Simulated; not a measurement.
System: Ba₂N, space group R-3m (No. 166).

Input of the run:
```
crystal:
  lattice:
    - [1.9282218625, 1.1132594114, 7.3880989352]
    - [-1.9282218625, 1.1132594114, 7.3880989352]
    - [0.0, -2.2265188228, 7.3880989352]
  atoms:
    - { symbol: Ba, position: [0.2668923337, 0.2668923337, 0.2668923337] }
    - { symbol: Ba, position: [0.7331076663, 0.7331076663, 0.7331076663] }
    - { symbol: "N", position: [0.0, 0.0, 0.0] }
basis:
  ecutwfc: 420
kpoints:
  mp_grid: { grid: [12, 12, 12] }
hamiltonian:
  xc: lda
scf:
  occupations: { method: fermi_dirac, width: 0.15 }
output:
  forces: true
  stress: true
  eigenvalues: true
elastic:
  mode: relaxed_ion
  amplitude: 0.005
  stencil: two_point
```

Run as:
```bash
dft run input.yaml --threads 1 --pin off --max-ram 3072MiB --backend cpu --events-out ev --progress --plain --runs-dir out
```

Calculation: elastic stress-strain coefficients at zero temperature from small strains of the given cell, Voigt order xx yy zz yz xz xy, Cartesian axes of the cell vectors; plane waves with PAW datasets, Γ-centred k mesh. Level: LDA, no spin polarisation.

wave cutoff 420 eV; k mesh 12×12×12; occupations Fermi–Dirac; smearing width 0.15 eV; ions relaxed; strain amplitude 0.005.

What does the calculation give for the linear compressibility under hydrostatic pressure as a function of direction in the xy, xz and yz planes?

The linear compressibility is 11.8, 11.8 and 27.5 1/TPa along x, y and z. Over all directions E runs from 2.2 to 44.8 GPa, a ratio of 20, a strong anisotropy; the crystal is close to a mechanical instability, so the softest values aren't well resolved. E is 44.3 GPa along x, 44.3 GPa along y and 29.9 GPa along z, and 2.5 GPa along the body diagonal x + y + z. The Hill averages are K = 20.7 GPa and G = 6.0 GPa, Poisson's ratio 0.37; K/G = 3.45.

Stiffness matrix C (GPa), Voigt order:
```
      xx    yy    zz    yz    xz    xy
xx  51.8  18.3   6.3  -0.4   0.0   0.0
yy  18.3  51.8   6.3   0.4   0.0   0.0
zz   6.3   6.3  31.0   0.0   0.0   0.0
yz  -0.4   0.4   0.0   0.6   0.0   0.0
xz   0.0   0.0   0.0   0.0   0.6  -0.4
xy   0.0   0.0   0.0   0.0  -0.4  16.8
```

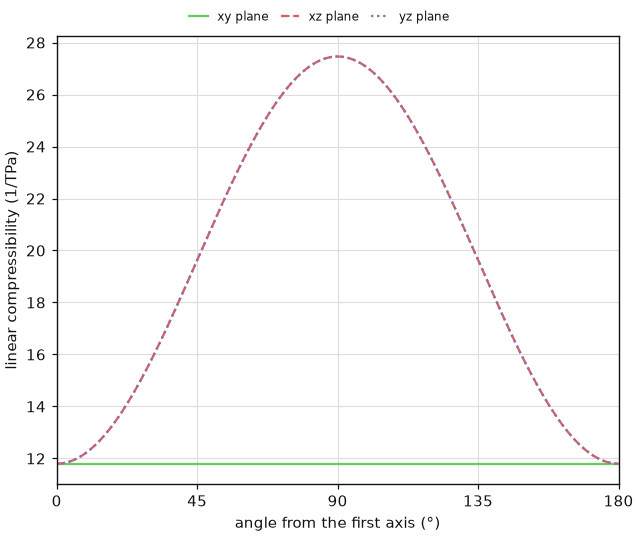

Caveats: metal sensitive to the k mesh; no spin polarisation, a magnetic state may lie lower.

Time and hardware: the LDA elastic-constant run behind this (3 atoms in its input) took 34 min on one thread of Intel Xeon at 2.5 GHz (Skylake/Cascade Lake), with a peak memory of 1.1 GiB. The host was shared with other jobs. The program was a development build.
